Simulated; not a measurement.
# Localised basis functions on void in ZrH (64 atoms), part 3 of 3

Wanted: errors and times of a linear-scaling basis for void in ZrH (64 atoms). A setting counts as converged where the r.m.s. difference of forces stays under 1 % of the r.m.s. force.

Kohn-Sham DFT, PBE, PAW (set soft_2), plane waves.

The cell: 32 Zr and 32 H. The main run has no spin polarisation.

So far. Step 10 (Support functions medium, radius 4.47 Å): Forces differ from the reference by 0.28 meV/Å r.m.s., 0.088 % of their size, well within a tolerance of 1 %; the energy by -0.068 meV/atom. It took 1.2 times the reference's time (shared host, so rough). The two runs also began from different starting densities, which bears on cycles and time.

## Step 13: All settings compared

Differences are against the run with plane waves at 750 eV (Kohn-Sham DFT, PBE, PAW (set soft_2), plane waves), whose r.m.s. force component is 0.319 eV/Å. Energies are set beside the reference only for runs with its functional, potentials and electron count. Times are for 4 threads of Arm Neoverse V1, shared host.

| run | Δ force, r.m.s. (meV/Å) | share of r.m.s. force (%) | Δ energy (meV/atom) | cycles | time | host memory (GiB) |
| --- | --- | --- | --- | --- | --- | --- |
| reference | - | - | - | 9 | 2.1 min | 5.1 |
| support functions medium | 0.511 | 0.160 | -0.0622 | 12 | 92 s | 2.5 |
| support functions low | 0.699 | 0.219 | -0.0617 | 11 | 84 s | 2.5 |
| support functions high | 0.067 | 0.0212 | -0.110 | 21 | 4.8 min | 3.8 |
| support functions medium, radius 3.61 Å | 0.74 | 0.232 | -0.0557 | 12 | 84 s | 2.3 |
| support functions medium, radius 3.91 Å | 0.427 | 0.134 | -0.0674 | 12 | 1.7 min | 2.6 |
| support functions medium, radius 4.17 Å | 0.321 | 0.101 | -0.0662 | 12 | 2 min | 2.9 |
| support functions medium, radius 4.47 Å | 0.281 | 0.088 | -0.0676 | 12 | 2.5 min | 3.3 |

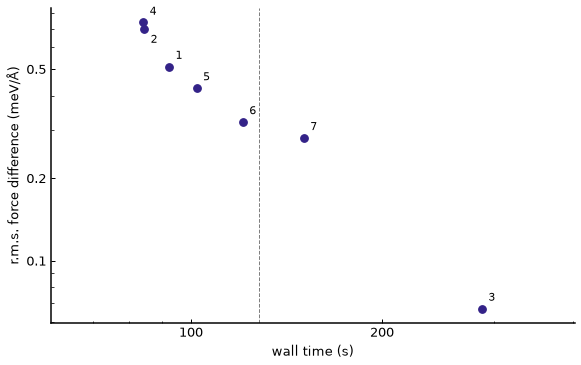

Force difference from the reference against wall time; the dashed line marks the reference's time. Points: 1 support functions medium; 2 support functions low; 3 support functions high; 4 support functions medium, radius 3.61 Å; 5 support functions medium, radius 3.91 Å; 6 support functions medium, radius 4.17 Å; 7 support functions medium, radius 4.47 Å.

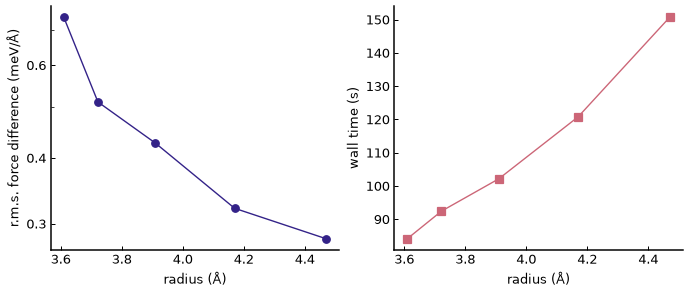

Force difference and time against the radius.

## Step 14: The first run in detail

The first run, on the default basis, asked for the full analyses, so its electronic structure is set out here.

Neighbours are counted within 2.48 Å (H-Zr).

Length of the force by element and coordination:

| element | coordination | atoms | mean length of the force (eV/Å) | spread | least | most |
| --- | --- | --- | --- | --- | --- | --- |
| H | all | 32 | 0.264 | 0.114 | 0.0555 | 0.540 |
| H | 2 | 1 | 0.290 | 0 | 0.290 | 0.290 |
| H | 3 | 7 | 0.271 | 0.112 | 0.118 | 0.483 |
| H | 4 | 24 | 0.261 | 0.117 | 0.0555 | 0.540 |
| Zr | all | 32 | 0.656 | 0.313 | 0.212 | 1.71 |
| Zr | 2 | 1 | 0.530 | 0 | 0.530 | 0.530 |
| Zr | 3 | 7 | 0.673 | 0.287 | 0.231 | 1.17 |
| Zr | 4 | 24 | 0.656 | 0.326 | 0.212 | 1.71 |

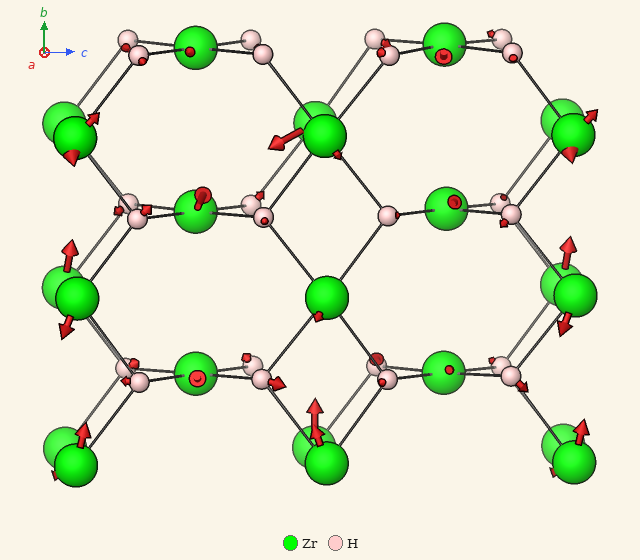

Forces as arrows; the longest in the cell is 1.71 eV/Å. Drawn is a slice 4 Å thick, seen along the normal of the bc plane.

Löwdin charges by element and coordination (they lack the spilled electrons, 0.042 e an atom on average):

| element | coordination | atoms | mean charge (e) | spread | least | most |
| --- | --- | --- | --- | --- | --- | --- |
| H | all | 32 | -0.180 | 0.0188 | -0.249 | -0.152 |
| H | 2 | 1 | -0.249 | 0 | -0.249 | -0.249 |
| H | 3 | 7 | -0.202 | 0.0047 | -0.211 | -0.197 |
| H | 4 | 24 | -0.171 | 0.0068 | -0.180 | -0.152 |
| Zr | all | 32 | 0.264 | 0.0369 | 0.195 | 0.382 |
| Zr | 2 | 1 | 0.195 | 0 | 0.195 | 0.195 |
| Zr | 3 | 7 | 0.271 | 0.0312 | 0.216 | 0.328 |
| Zr | 4 | 24 | 0.265 | 0.0363 | 0.199 | 0.382 |

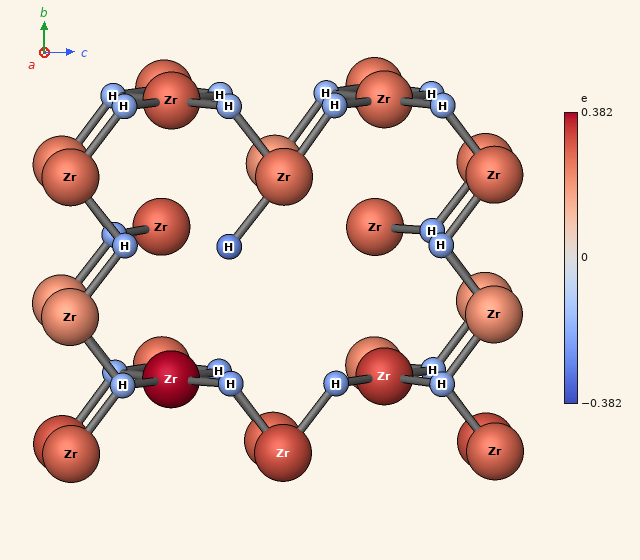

Atoms coloured by Löwdin charge. Drawn is a slice 6 Å thick, seen along the normal of the bc plane.

States in the cell by windows of 1 eV, zero at the Fermi level; the larger projections on atomic orbitals stand beside the total:

| from (eV) | to (eV) | total | Zr d | H s | Zr s |
| --- | --- | --- | --- | --- | --- |
| -14 | -9 | 0.0 | 0.0 | 0.0 | 0.0 |
| -9 | -8 | 0.5 | 0.1 | 0.2 | 0.3 |
| -8 | -7 | 7.6 | 1.5 | 3.2 | 2.8 |
| -7 | -6 | 20.1 | 6.7 | 9.3 | 3.5 |
| -6 | -5 | 17.9 | 5.8 | 9.7 | 1.6 |
| -5 | -4 | 14.0 | 3.3 | 8.7 | 1.4 |
| -4 | -3 | 3.8 | 0.9 | 2.5 | 0.3 |
| -3 | -2 | 17.2 | 13.2 | 0.4 | 3.4 |
| -2 | -1 | 42.0 | 34.9 | 0.8 | 5.0 |
| -1 | 0 | 38.6 | 33.5 | 0.3 | 2.7 |
| 0 | 1 | 44.8 | 40.1 | 0.4 | 2.1 |
| 1 | 2 | 40.4 | 37.5 | 0.3 | 1.2 |

The curve was stored every 0.10 eV, coarse against its broadening of 0.08 eV, so these counts are rough.

The stored curve holds about 162 of the 416 electrons; the rest, give or take the few that broadening carries across the Fermi level, lie in deeper levels below its range.

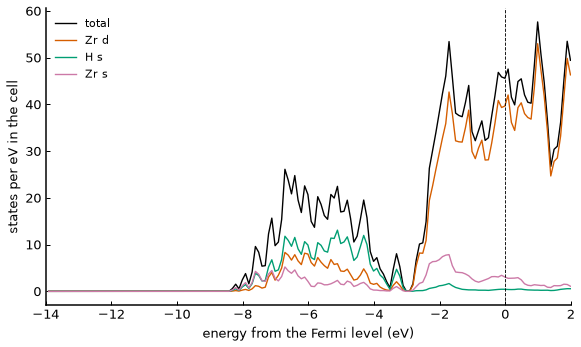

Total and projected density of states, with the broadening of the input.

The levels nearest the highest filled one (over half full), pooled over k-points and spins:

| level less the highest filled one (eV) | occupation |
| --- | --- |
| -0.0404 | 1.76 |
| -0.0355 | 1.70 |
| -0.0213 | 1.47 |
| -0.0164 | 1.38 |
| -0.0102 | 1.25 |
| 0 | 1.02 |
| 0.0018 | 0.98 |
| 0.0095 | 0.809 |
| 0.0235 | 0.524 |
| 0.0239 | 0.516 |
| 0.0337 | 0.354 |
| 0.0379 | 0.295 |

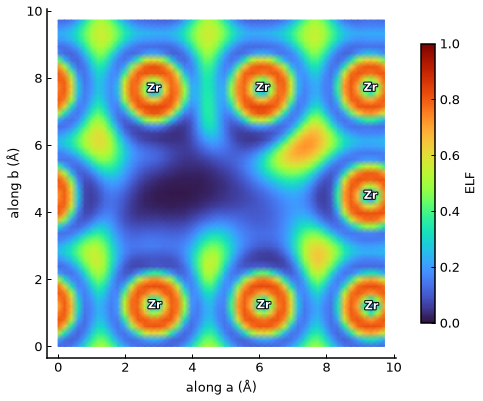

ELF in the ab plane at fractional z = 0.519, through the centre, with atoms of Zr within 0.45 Å of it. It is the smooth field of the valence electrons, not physical close to the nuclei.

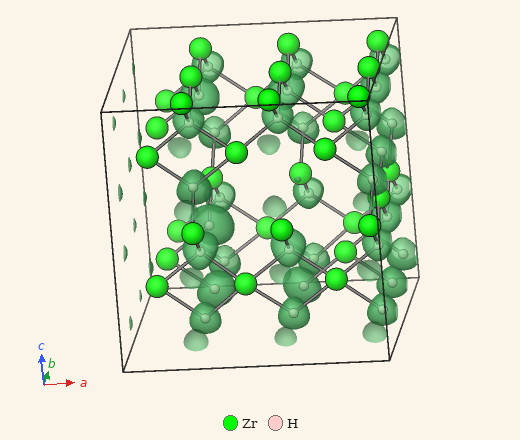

Surface of ELF = 0.85.

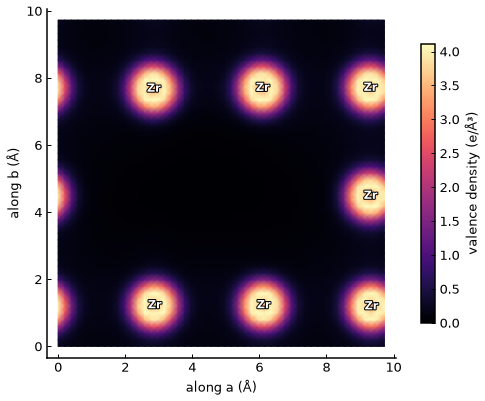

Valence density in the ab plane at fractional z = 0.519, through the centre, with atoms of Zr within 0.45 Å of it. It is the smooth field of the valence electrons, not physical close to the nuclei.

Mean Löwdin charges: H -0.18, Zr +0.26 e (they miss 0.65 % of the electrons, so they add up to more than the cell's charge). Charges this small depend on the projection, at times even in sign. Within 0.4 eV of the Fermi level the largest share is Zr d (91 % of the projected weight).

## Step 15: Structure statistics

These statistics describe the geometry on which the runs were made.

Density 5.23 g/cm³, 14.63 Å³ an atom.

g(r), total and by pair (bins of 0.2 Å):

| r (Å) | total | H-H | H-Zr | Zr-Zr |
| --- | --- | --- | --- | --- |
| 1.90 | 0.37 | 0.00 | 0.74 | 0.00 |
| 2.10 | 4.84 | 0.00 | 9.69 | 0.00 |
| 2.30 | 0.00 | 0.00 | 0.00 | 0.00 |
| 2.50 | 0.86 | 3.45 | 0.00 | 0.00 |
| 2.70 | 0.00 | 0.00 | 0.00 | 0.00 |
| 2.90 | 0.00 | 0.00 | 0.00 | 0.00 |
| 3.10 | 0.16 | 0.22 | 0.00 | 0.43 |
| 3.30 | 3.38 | 3.80 | 0.00 | 9.76 |
| 3.50 | 0.29 | 0.00 | 0.00 | 1.18 |
| 3.70 | 0.40 | 0.00 | 0.79 | 0.00 |
| 3.90 | 2.50 | 0.05 | 4.98 | 0.00 |
| 4.10 | 2.47 | 4.95 | 2.46 | 0.00 |
| 4.30 | 0.00 | 0.00 | 0.00 | 0.00 |
| 4.50 | 0.71 | 1.47 | 0.00 | 1.40 |
| 4.70 | 0.26 | 0.51 | 0.00 | 0.55 |
| 4.90 | 0.67 | 0.83 | 0.47 | 0.89 |
| 5.10 | 1.89 | 1.06 | 3.25 | 0.00 |
| 5.30 | 0.96 | 1.94 | 0.94 | 0.00 |
| 5.50 | 0.00 | 0.00 | 0.00 | 0.00 |
| 5.70 | 1.26 | 0.00 | 0.00 | 5.04 |
| 5.90 | 2.07 | 2.33 | 1.80 | 2.33 |
| 6.10 | 0.79 | 0.00 | 1.57 | 0.00 |
| 6.30 | 0.31 | 0.00 | 0.63 | 0.00 |
| 6.50 | 0.70 | 1.00 | 0.40 | 0.99 |
| 6.70 | 1.34 | 1.78 | 0.90 | 1.78 |
| 6.90 | 1.73 | 1.71 | 2.59 | 0.02 |
| 7.10 | 0.74 | 0.13 | 1.38 | 0.06 |
| 7.30 | 1.26 | 1.58 | 0.22 | 3.02 |

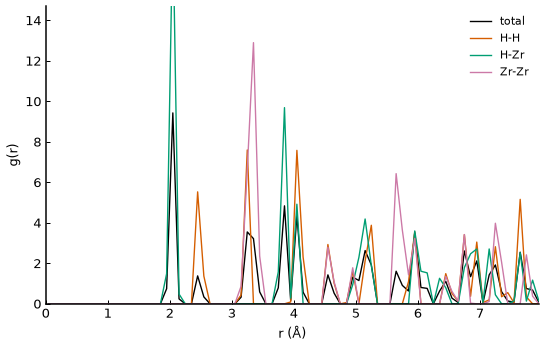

Pair distribution functions, with peaks cut at 14.

Bonds by pair of elements; cutoffs follow the first minimum of g(r), held within bounds set by covalent radii, and pairs that aren't listed don't count as bonded:

| pair A-B | cutoff (Å) | bonds | mean length (Å) | spread (Å) | shortest (Å) | B about A | A about B |
| --- | --- | --- | --- | --- | --- | --- | --- |
| H-Zr | 2.48 | 119 | 2.04 | 0.029 | 1.96 | 3.72 | 3.72 |

How many atoms have how many bonded neighbours:

| element | mean | 2 | 3 | 4 |
| --- | --- | --- | --- | --- |
| H | 3.72 | 1 | 7 | 24 |
| Zr | 3.72 | 1 | 7 | 24 |

For some of the pairs, g(r) has its first main peak near 2.47 Å (H-H), 2.04 Å (H-Zr) and 3.33 Å (Zr-Zr). By these cutoffs 75 % of H atoms have 4 and 75 % of Zr atoms have 4 bonded neighbours.

The surroundings of Zr18, which bears the longest force, nearest first, numbered as they follow in the input and with coordinates relative to it.

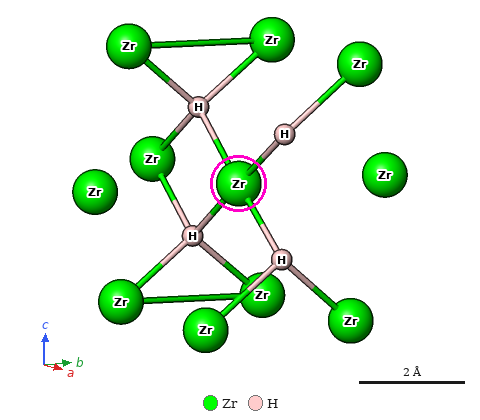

The atoms of the table, within 3.4 Å (arrows a, b, c point along x, y, z); some may hide others; the central atom is ringed.

| atom | x | y | z | distance (Å) | bonds | Löwdin charge (e) | Fx | Fy | Fz (eV/Å) |
| --- | --- | --- | --- | --- | --- | --- | --- | --- | --- |
| Zr18 | 0.00 | 0.00 | 0.00 | 0.00 | 4 | 0.30 | 1.66 | 0.27 | 0.30 |
| H19 | -1.60 | 0.02 | 1.24 | 2.02 | 4 | -0.17 | -0.14 | -0.04 | 0.01 |
| H41 | 1.63 | -0.02 | 1.21 | 2.04 | 2 | -0.25 | -0.03 | 0.21 | 0.20 |
| H42 | 1.63 | 0.02 | -1.22 | 2.04 | 3 | -0.20 | 0.13 | -0.18 | -0.22 |
| H20 | -1.61 | 0.00 | -1.27 | 2.05 | 4 | -0.16 | -0.17 | 0.26 | 0.23 |
| Zr10 | -0.01 | -3.22 | 0.00 | 3.22 | 4 | 0.26 | 0.75 | -0.18 | 0.09 |
| Zr60 | -3.22 | 0.03 | -0.03 | 3.22 | 3 | 0.28 | -0.62 | 0.08 | -0.34 |
| Zr2 | 0.05 | 3.25 | 0.00 | 3.25 | 4 | 0.27 | -0.25 | -0.03 | -0.08 |
| Zr9 | -1.58 | -1.57 | -2.46 | 3.32 | 4 | 0.27 | -0.10 | -0.65 | -0.25 |
| Zr21 | -1.62 | 1.63 | 2.45 | 3.36 | 4 | 0.26 | -0.04 | -0.24 | 0.16 |
| Zr13 | -1.62 | -1.59 | 2.50 | 3.37 | 4 | 0.21 | -0.15 | -0.25 | -0.13 |
| Zr17 | -1.61 | 1.62 | -2.51 | 3.39 | 4 | 0.29 | -0.06 | 0.34 | 0.32 |
| Zr43 | 1.65 | 1.61 | 2.49 | 3.39 | 3 | 0.26 | -0.56 | -0.44 | -0.93 |
| Zr40 | 1.63 | 1.63 | -2.49 | 3.40 | 4 | 0.26 | -0.49 | -0.70 | 0.14 |
| Zr33 | 1.65 | -1.64 | -2.50 | 3.42 | 4 | 0.20 | -0.32 | 0.89 | 0.13 |

The column of bonds counts only the pairs H-Zr within 2.48 Å; other neighbours, such as metal atoms beside each other in a compound, aren't counted, and periodic images can show an atom twice.

## Step 16: Results

```json
{
 "free energy per atom": "-2100.1090 eV/atom",
 "density": "5.233 g/cm³",
 "pressure": "-1.432 GPa",
 "r.m.s. force component": "0.3191 eV/Å",
 "wall time of the 9 DFT runs": "19 min"
}
```

In words: Against plane waves at 750 eV, the forces differ by 0.51 meV/Å (0.16 %) with support functions medium, and by 0.067 meV/Å in the closest run (support functions high). Support functions medium, radius 3.61 Å takes 66 % of the reference's time (whose cutoff is raised) (on a shared host, so roughly) and keeps forces within 0.23 %. At 64 atoms the fastest of the runs at a preset level, support functions low, takes 0.66 times the time of plane waves, in 11 SCF cycles against 9. Differences between support functions and plane waves include what basis error the plane-wave run still has. As the radius goes from 3.61 to 4.47 Å, the force difference goes from 0.74 to 0.28 meV/Å, and the time from 84 s to 2.5 min.

26 levels are partly filled, by over 2 % (on the run's k-points): no clear gap opens at this level. By these cutoffs 75 % of H atoms have 4 and 75 % of Zr atoms have 4 bonded neighbours.

Caveats: The geometry was built by rule, was displaced at random and isn't relaxed at this level: its force components are 0.32 eV/Å r.m.s.

[Logs are printed without paths, hosts, clocks, repeated set-up lines and the standing remarks that a program may print on its own settings, such as how far it seeks lower states.]

[Hosts, paths, dates, database ids (printed as entryN), source tags and the programs' standing remarks are cut or masked in the printed files.]
